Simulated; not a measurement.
# Valence band of Na at several photon energies

Na in the cubic space group Im3̄m, a = 4.282 Å. Computed with PBE (a plane-wave cutoff of 420 eV and 14 × 14 × 14 k-points); the density of states was taken on 18 × 18 × 18 k-points. Each shell's density of states is weighted with its atomic cross section and broadened (Gaussian of 0.3 eV, Lorentzian of 0.05 eV growing by 0.03 eV per eV of depth).

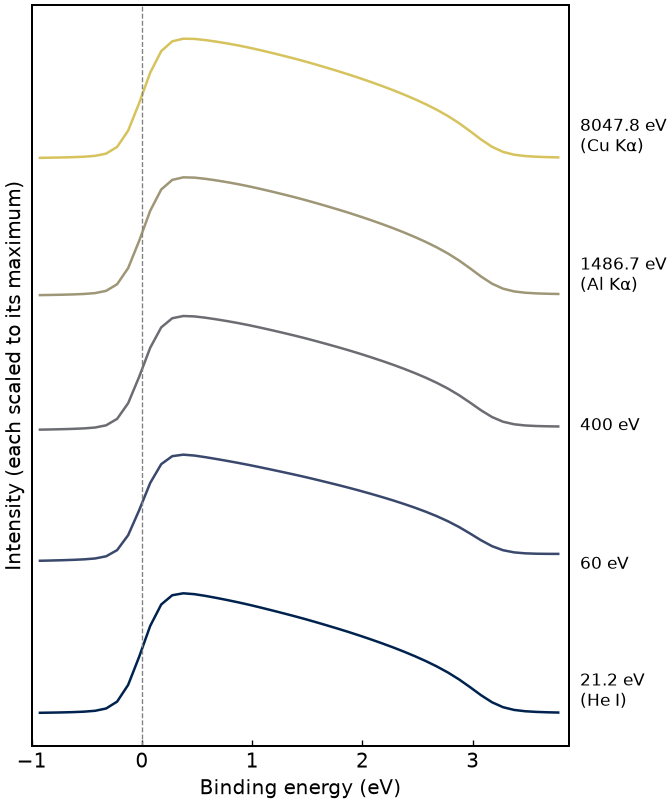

Shares of the plotted intensity:

| photon energy | Na 3s (%) | Na 2p (%) |
| --- | --- | --- |
| 21.2 eV (He I) | 98 | 0 |
| 60 eV | 73 | 24 |
| 400 eV | 88 | 11 |
| 1486.7 eV (Al Kα) | 96 | 3 |
| 8047.8 eV (Cu Kα) | 99 | 1 |

The strongest peak in the plot stays near 0.4 eV at every photon energy. Another strong line lies outside the plot: Na 2p at 25.0 eV (with 60, 400, 1486.7 and 8047.8 eV photons). With the lifetime broadening chosen here, its tail reaches into the plot and counts in the shares.

The levels are Kohn–Sham ones, so measured peaks can lie elsewhere, and satellites and background are missing.

Run time: 3.5 s on 4 threads of Arm Neoverse N1, shared host (SCF and DOS, PBE, Na, 1 atom, k-mesh 14×14×14, cutoff 420 eV, dense mesh 18×18×18).
